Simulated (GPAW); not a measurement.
# X-ray absorption near the Y L₃ edge of YTe with and without a core hole

YTe (space group P6̄m2, No. 187); a = 4.109 Å and c = 4.062 Å. The absorbing Y atom has six Te at 3.12 Å as nearest neighbours. GPAW gave the spectrum, with LDA and dipole transitions into the empty bands. The lines are broadened by a Gaussian of 1.5 eV full width that widens to 3.5 eV at 25 eV.

Both curves are for the same site and scaled to the same mean over the first 20 eV, so a change of the whole doesn't show. Each counts energy from its own Fermi level.

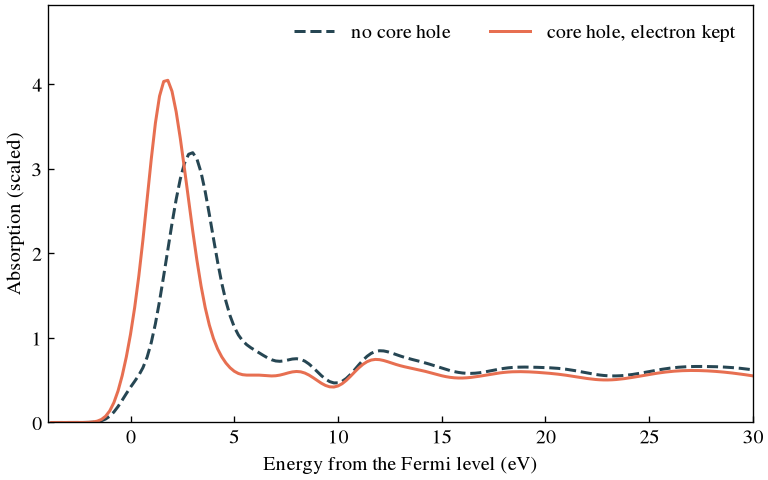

With the hole, the first 6 eV of the scaled curve hold 13 % more weight than without it. Point by point the curves differ by up to 60 % of the greatest height. A strong maximum moves from 2.9 to 1.7 eV and grows to 1.3 times its height. The L₂ edge, which follows at higher energy, isn't included. With holes 5.8 Å apart the shape may not be converged with the size of the cell. The structure is taken as given: this run doesn't tell whether it is the form that the compound takes at room conditions.

Values given without a source come from calculations.

Measured cost of the runs behind these results (GPAW, LDA, YTe, cutoff 430 eV), all on 4 MPI ranks of Intel Xeon Platinum 8375C at 2.90GHz (Ice Lake), shared host:

| run | atoms | k-mesh | spectrum's k-mesh | empty bands | core hole | wall time |
| --- | --- | --- | --- | --- | --- | --- |
| SCF | 2 | 7×7×6 | – | – | – | 8 s |
| core-level spectrum | 2 | 10×10×8 | 7×7×6 | 44 | – | 94 s |
| core-level spectrum | 6 | 5×5×5 | 5×5×5 | 124 | XCH | 79 s |
